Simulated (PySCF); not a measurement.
# PBE0/aug-cc-pVDZ run of SiH3Cl (chlorosilane)

Aim: the energy change on altering one bond length of SiH3Cl (chlorosilane) at PBE0/aug-cc-pVDZ, from 2 runs. The job is set up through a Python script.

Program for the calculation: PySCF 2.14.0.

3 further runs of the same task are left out: 3 set aside as unsound or not needed. Runs told in other sessions of the task aren't counted.

**Measured values to compare with.**

From NIST CCCBDB, for the gas: dipole moment 1.31 D.

How close the calculation comes is told below.

## (1) The molecule

SiH3Cl: 5 atoms, total charge 0, spin state singlet. As SMILES, `[SiH3]Cl`. Geometry: relaxed at PBE0-D4/def2-TZVP.

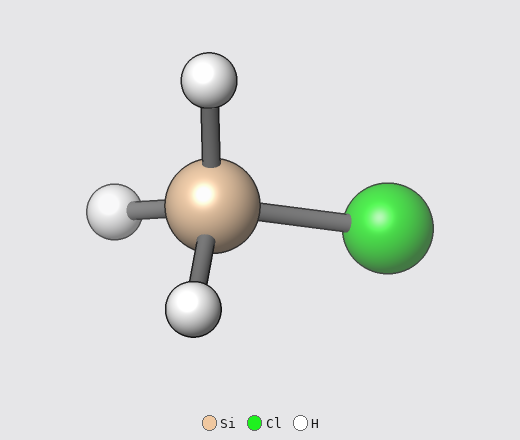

The structure, seen from a chosen angle (silicon light orange, chlorine green, hydrogen white).

## (2) The energy at PBE0/aug-cc-pVDZ

input.py

```python
# [SiH3]Cl
from pyscf import gto, dft

mol = gto.M(
    atom='''
Si      -0.112000       0.018600      -0.030900
Cl       1.838300      -0.513500       0.329900
H       -0.950900      -0.488300       1.079100
H       -0.534700      -0.585700      -1.314900
H       -0.190800       1.495400      -0.104700
''',
    basis='aug-cc-pvdz',
    max_memory=1860,
    verbose=4,
)

mf = dft.RKS(mol, xc='pbe0')
mf.grids.level = 5
mf.conv_tol = 1e-10
mf.kernel()
if not mf.converged:
    mf = mf.newton().run(mf.mo_coeff, mf.mo_occ)

etot = mf.e_tot
print('E = %.10f Eh' % etot)
```

The run is started by

```console
$ OMP_NUM_THREADS=1 python input.py
```

The log of the run:

```text
PySCF version 2.14.0

[INPUT] num. atoms = 5
[INPUT] num. electrons = 34
[INPUT] charge = 0
[INPUT] spin (= nelec alpha-beta = 2S) = 0
[INPUT] symmetry False subgroup None
[INPUT] Mole.unit = angstrom
[INPUT] Symbol           X                Y                Z      unit          X                Y                Z       unit  Magmom
[INPUT]  1 Si    -0.112000000000   0.018600000000  -0.030900000000 AA   -0.211649325951   0.035148905917  -0.058392537249 Bohr   0.0
[INPUT]  2 Cl     1.838300000000  -0.513500000000   0.329900000000 AA    3.473883534788  -0.970374364964   0.623420648494 Bohr   0.0
[INPUT]  3 H     -0.950900000000  -0.488300000000   1.079100000000 AA   -1.796940571849  -0.922753266625   2.039203461018 Bohr   0.0
[INPUT]  4 H     -0.534700000000  -0.585700000000  -1.314900000000 AA   -1.010436558805  -1.106812591158  -2.484800881191 Bohr   0.0
[INPUT]  5 H     -0.190800000000   1.495400000000  -0.104700000000 AA   -0.360559744567   2.825896446675  -0.197854325242 Bohr   0.0

nuclear repulsion = 86.3372182574061
number of shells = 31
number of NR pGTOs = 133
number of NR cGTOs = 81
basis = aug-cc-pvdz
ecp = {}

******** <class 'pyscf.dft.rks.RKS'> ********
method = RKS
initial guess = minao
damping factor = 0
level_shift factor = 0
DIIS = <class 'pyscf.scf.diis.CDIIS'>
diis_start_cycle = 1
diis_space = 8
diis_damp = 0
SCF conv_tol = 1e-10
SCF conv_tol_grad = None
SCF max_cycles = 50
direct_scf = True
direct_scf_tol = 1e-13
XC library pyscf.dft.libxc version 7.0.0
    S. Lehtola, C. Steigemann, M. J.T. Oliveira, and M. A.L. Marques.,  SoftwareX 7, 1–5 (2018)
XC functionals = pbe0
radial grids:
    Treutler-Ahlrichs [JCP 102, 346 (1995); DOI:10.1063/1.469408] (M4) radial grids

becke partition: Becke, JCP 88, 2547 (1988); DOI:10.1063/1.454033
pruning grids: <function nwchem_prune>
grids dens level: 5
symmetrized grids: False
atomic radii adjust function: <function treutler_atomic_radii_adjust>
small_rho_cutoff = 0
Set gradient conv threshold to 1e-05
Initial guess from minao.
tot grids = 157224
init E= -751.195596482418
  HOMO = -0.349664539996553  LUMO = -0.0426345421999343  gap/eV = 8.35471
cycle= 1 E= -751.243845259594  delta_E= -0.0482  |g|= 0.199  |ddm|= 1.73
  HOMO = -0.303949095428076  LUMO = -0.0197341350107649  gap/eV = 7.73388
cycle= 2 E= -751.242391372207  delta_E= 0.00145  |g|= 0.211  |ddm|= 0.43
  HOMO = -0.331245321694014  LUMO = -0.015249233761331  gap/eV = 8.59869
cycle= 3 E= -751.256174582582  delta_E= -0.0138  |g|= 0.0117  |ddm|= 0.212
  HOMO = -0.331581824620267  LUMO = -0.0157623479692055  gap/eV = 8.59389
cycle= 4 E= -751.256219347707  delta_E= -4.48e-05  |g|= 0.00318  |ddm|= 0.0278
  HOMO = -0.331462853750642  LUMO = -0.0156260549974463  gap/eV = 8.59436
cycle= 5 E= -751.256222205167  delta_E= -2.86e-06  |g|= 0.000622  |ddm|= 0.00452
  HOMO = -0.331569363676054  LUMO = -0.0156547864572945  gap/eV = 8.59647
cycle= 6 E= -751.256222323569  delta_E= -1.18e-07  |g|= 0.000134  |ddm|= 0.000847
  HOMO = -0.331528317581995  LUMO = -0.0156346701781875  gap/eV = 8.59590
cycle= 7 E= -751.256222329994  delta_E= -6.42e-09  |g|= 1.49e-05  |ddm|= 0.000304
  HOMO = -0.33152941595173  LUMO = -0.0156375601675971  gap/eV = 8.59586
cycle= 8 E= -751.256222330088  delta_E= -9.45e-11  |g|= 1.5e-06  |ddm|= 2.71e-05
  HOMO = -0.33152957383047  LUMO = -0.0156374883985877  gap/eV = 8.59586
Extra cycle  E= -751.256222330086  delta_E= 2.16e-12  |g|= 7.54e-07  |ddm|= 3.02e-06
converged SCF energy = -751.256222330086
E = -751.2562223301 Eh
```

Run time: 7.5 s. Hardware: 1 thread of Arm Neoverse V2, shared host; peak memory 0.39 GiB.

## (3) The distorted shape, same level

geometry.xyz

```xyz
5

Si    -0.017442    -1.753530     0.057658
Cl     1.932858    -2.285630     0.418458
H     -0.856342    -2.260430     1.167658
H     -0.440142    -2.357830    -1.226342
H     -0.190800     1.495400    -0.104700
```

input.py

```python
from pyscf import gto, dft

mol = gto.Mole()
mol.atom = 'geometry.xyz'
mol.basis = 'aug-cc-pvdz'
mol.verbose = 3
mol.max_memory = 1860
mol.spin = 0
mol.build()

mf = dft.RKS(mol, xc='pbe0')
mf.grids.level = 5
mf.conv_tol = 1e-10
mf.kernel()
if not mf.converged:
    mf = mf.newton().run(mf.mo_coeff, mf.mo_occ)

e_final = mf.e_tot
print('E(%s) = %.9f' % ('PBE0', e_final))
```

The run is started by

```console
$ OMP_NUM_THREADS=1 python input.py
```

The log of the run:

```text
converged SCF energy = -751.091335126839
E(PBE0) = -751.091335127
```

Wall time 9.3 s (1 thread of Arm Neoverse V2, shared host); peak memory 0.39 GiB.

## (4) Outcome

Level: PBE0/aug-cc-pVDZ.

| quantity | value |
| --- | --- |
| first shape: total energy | -751.25622 Eh |
| first shape: dipole moment | 1.39 D |
| first shape: HOMO energy | -9.02 eV |
| first shape: LUMO energy | -0.43 eV |
| first shape: HOMO–LUMO gap | 8.60 eV |
| distorted shape: total energy | -751.09134 Eh |
| distorted shape: dipole moment | 2.39 D |
| distorted shape: HOMO energy | -6.73 eV |
| distorted shape: LUMO energy | -4.06 eV |
| distorted shape: HOMO–LUMO gap | 2.68 eV |
| energy change with the Si1–H5 bond stretched from 1.481 to 3.258 Å | 4.487 eV |

One bond (distorted shape) is far stretched, which a spin-restricted single reference describes badly; a broken-symmetry solution may lie lower. With the Si1–H5 bond stretched from 1.481 to 3.258 Å the energy rises by 4.49 eV (433 kJ/mol). The first shape isn't relaxed at this level, so the change isn't measured from a minimum. A restricted reference can't describe the breaking bond well at this length. Experiment gives 1.31 D for the dipole moment (NIST CCCBDB), so the computed value is 0.08 D (6 %) too high. Mulliken charges (distorted shape) run from -0.31 on Cl2 to +0.17 on H4; in a basis this large or diffuse they mean little.
